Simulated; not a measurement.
## H$_{2}$O: geometry relaxation

System: H$_{2}$O.
Method: RKS PBE0-D4/def2-TZVP.

Figures and captions count atoms from 1; the log counts them from 0 in places.

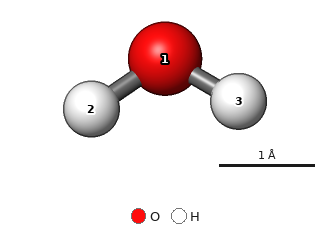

Fig. 1: The starting structure (ball-and-stick view, seen at a tilt; atoms are numbered from 1 in the order of the input). Bond lengths as drawn: H–O 0.96 to 0.97 Å.

The input
```yaml
crystal:
  periodic: [false, false, false]
  atoms:
    - {symbol: O, position_ang: [0.244404, -1.160078, -1.445015]}
    - {symbol: H, position_ang: [-0.321794, -1.630115, -0.820368]}
    - {symbol: H, position_ang: [1.143191, -1.488482, -1.327485]}
basis:
  gaussian: {orbitals: def2-TZVP}
hamiltonian: {xc: pbe0, dispersion: d4}
relax: {f_tol: 0.005, max_steps: 200}
```

Hardware: 8 threads of Intel Xeon, 31 GiB of memory available, shared host.

Run as:
```bash
dft run in.yaml --threads 8 --pin off --events-out ev --progress --plain --max-ram 19148MiB
```

What the program printed
```
Functional definition: PBE0
  name "PBE0"
  cite "Adamo & Barone, J. Chem. Phys. 110, 6158 (1999) doi:10.1063/1.478522"
  cite "Perdew, Burke & Ernzerhof, Phys. Rev. Lett. 77, 3865 (1996) doi:10.1103/PhysRevLett.77.3865"
  parent pbe
  parameter a = 0.25
  parameter kappa = 0.804
  parameter beta = 0.06672455060314922
  exchange = (1 - a)*pbe_x(kappa = kappa, mu = beta*pi^2/3) + a*exact_x
  correlation = pbe_c(beta = beta)
239 factors; their error is unknown
mean field evaluation 1: about -2074.4109 eV, gradient 5.0e1 eV
mean field evaluation 2: about -2069.5465 eV, gradient 7.3e1 eV
mean field evaluation 4: about -2078.3231 eV, gradient 1.7e-1 eV
mean field evaluation 8: about -2078.3269 eV, gradient 2.5e-1 eV
mean field -2078.32692036 eV, -76.3771055826 hartree, gradient 1.3e-5 eV, S^2 0.000000; 0 other end points of the search recorded, 0 dependent functions left out
the calculation of the forces begins
reference -2078.32693437 eV, -76.3771060977 hartree; 5, 5 occupied and 38, 38 virtual orbitals, 239 factors
relax step   1: F+E_penalty+E_count = -2078.33117733 eV  Δ(F+E_penalty+E_count) = +0.000e0 eV  max|allowed force component| = 3.758e-1 eV/Å  Δτ_max = 0.0000 Å  (23 SCF iters, accepted)
these checks for a lower state are left out or cut short: starts, cluster_reference, orbital_swaps, neighbouring_geometries, increment
239 factors; their error is unknown
mean field evaluation 16: about -2078.3275 eV, gradient 6.9e-1 eV
mean field -2078.33190360 eV, -76.3772887133 hartree, gradient 1.2e-5 eV, S^2 0.000000; 0 other end points of the search recorded, 0 dependent functions left out
the calculation of the forces begins
reference -2078.33191755 eV, -76.3772892261 hartree; 5, 5 occupied and 38, 38 virtual orbitals, 239 factors
relax step   2: F+E_penalty+E_count = -2078.33615235 eV  Δ(F+E_penalty+E_count) = -4.975e-3 eV  max|allowed force component| = 1.146e-1 eV/Å  Δτ_max = 0.0101 Å  (27 SCF iters, accepted)
these checks for a lower state are left out or cut short: starts, cluster_reference, orbital_swaps, neighbouring_geometries, increment
239 factors; their error is unknown
mean field -2078.33303185 eV, -76.3773301758 hartree, gradient 1.2e-5 eV, S^2 0.000000; 0 other end points of the search recorded, 0 dependent functions left out
the calculation of the forces begins
reference -2078.33304583 eV, -76.3773306896 hartree; 5, 5 occupied and 38, 38 virtual orbitals, 239 factors
relax step   3: F+E_penalty+E_count = -2078.33728437 eV  Δ(F+E_penalty+E_count) = -1.132e-3 eV  max|allowed force component| = 4.123e-2 eV/Å  Δτ_max = 0.0067 Å  (27 SCF iters, accepted)
these checks for a lower state are left out or cut short: starts, cluster_reference, orbital_swaps, neighbouring_geometries, increment
239 factors; their error is unknown
mean field evaluation 32: about -2078.3294 eV, gradient 2.8e-1 eV
mean field -2078.33307680 eV, -76.3773318278 hartree, gradient 1.2e-5 eV, S^2 0.000000; 0 other end points of the search recorded, 0 dependent functions left out
the calculation of the forces begins
reference -2078.33309081 eV, -76.3773323424 hartree; 5, 5 occupied and 38, 38 virtual orbitals, 239 factors
relax step   4: F+E_penalty+E_count = -2078.33733263 eV  Δ(F+E_penalty+E_count) = -4.827e-5 eV  max|allowed force component| = 9.044e-5 eV/Å  Δτ_max = 0.0013 Å  (27 SCF iters, accepted)
```

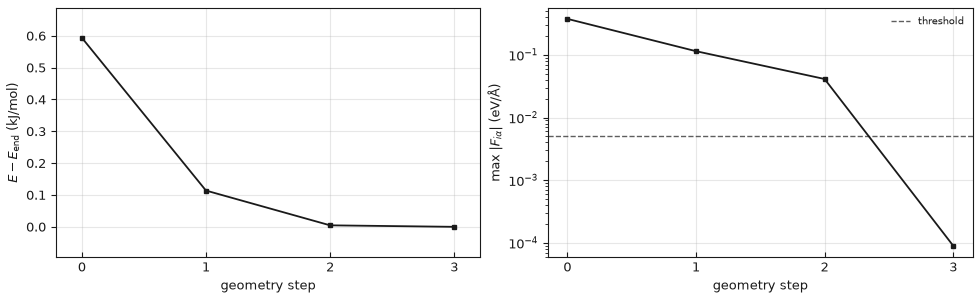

Fig. 2: Progress of the relaxation, step by step (the first geometry is step 0 here and step 1 in the log).

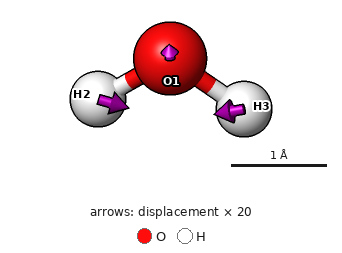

Fig. 3: The starting structure with the displacements as pink arrows, magnified 20 times (ball-and-stick view, seen at a tilt). The two geometries are laid on each other by the best rigid fit. The energy falls by 0.59 kJ/mol in 3 geometry steps. Largest force component: 0.38 eV/Å at the start, under 0.0001 eV/Å at the end. The largest moves after the best rigid fit, 0.018 Å, are those of H2 and H3. Largest moves by element: H 0.018 Å, O 0.009 Å. Among the contacts that change: O1–H2 0.965 → 0.960 Å, O1–H3 0.964 → 0.960 Å. Among the angles that change: H2–O1–H3 107.6° → 105.1°. (Atoms are counted from 1 in the order of the input.)

```
239 factors; their error is unknown
mean field -2078.33307680 eV, -76.3773318278 hartree, gradient 1.2e-5 eV, S^2 0.000000; 1 other end points of the search recorded, 0 dependent functions left out
the calculation of the forces begins
reference -2078.33309081 eV, -76.3773323424 hartree; 5, 5 occupied and 38, 38 virtual orbitals, 239 factors
Total energy: -2078.33734664 eV, -76.3774887413 hartree
Atom 0 at     0.241305    -1.153603    -1.450935 Å, force     0.000062    -0.000057     0.000044 eV/Å
Atom 1 at    -0.304470    -1.631719    -0.822981 Å, force    -0.000090     0.000012     0.000010 eV/Å
Atom 2 at     1.128966    -1.493354    -1.318952 Å, force     0.000028     0.000045    -0.000054 eV/Å
Dipole moment:     0.126063    -0.301569     0.280209 e Å
```

Trajectory as extended XYZ (Å, eV, eV/Å), 4 frames, from step=1 to step=4
```
3
Properties=species:S:1:pos:R:3:forces:R:3 step=1 energy=-2078.33118
O     0.2444   -1.1601   -1.4450   -0.0283  -0.0453   0.0537
H    -0.3218   -1.6301   -0.8204    0.3758   0.0705  -0.1653
H     1.1432   -1.4885   -1.3275   -0.3476  -0.0252   0.1116
3
Properties=species:S:1:pos:R:3:forces:R:3 step=2 energy=-2078.33615
O     0.2431   -1.1577   -1.4471   -0.0415   0.0744  -0.0665
H    -0.3119   -1.6303   -0.8226    0.1146  -0.0252  -0.0022
H     1.1346   -1.4906   -1.3231   -0.0731  -0.0491   0.0687
3
Properties=species:S:1:pos:R:3:forces:R:3 step=3 energy=-2078.33728
O     0.2417   -1.1545   -1.4501   -0.0146   0.0412  -0.0390
H    -0.3053   -1.6313   -0.8232   -0.0041  -0.0225   0.0242
H     1.1294   -1.4928   -1.3196    0.0186  -0.0188   0.0148
3
Properties=species:S:1:pos:R:3:forces:R:3 step=4 energy=-2078.33733
O     0.2413   -1.1536   -1.4509    0.0001  -0.0001   0.0000
H    -0.3045   -1.6317   -0.8230   -0.0001   0.0000   0.0000
H     1.1290   -1.4934   -1.3190    0.0000   0.0000  -0.0001
```

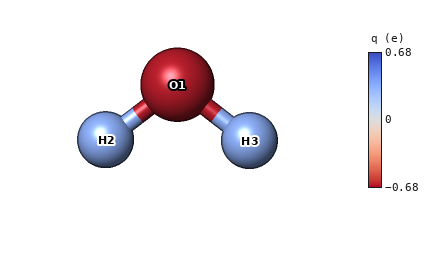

Fig. 4: Mulliken charges, as the colour of each atom (ball-and-stick view, seen on its broad side; atoms are numbered from 1 in the order of the input; Mulliken charges depend strongly on the basis). By element: O −0.65 and H +0.32 e.

Summary

| quantity | value |
| --- | --- |
| outcome | converged |
| total energy | −2078.3373 eV |
| mean-field energy | −2078.3331 eV |
| dispersion energy | −0.0043 eV |
| SCF solution under orbital rotations | stable |
| largest force (length of the vector) at the end | under 0.001 eV/Å |
| dipole moment | 2.07 D |
| peak memory | 0.61 GiB |

The PBE0-D4/def2-TZVP relaxation behind this (3 atoms in its input) took 0.35 s (wall time) on 8 threads of Intel Xeon 6975P-C. The machine was shared with other jobs. The program was a development build.
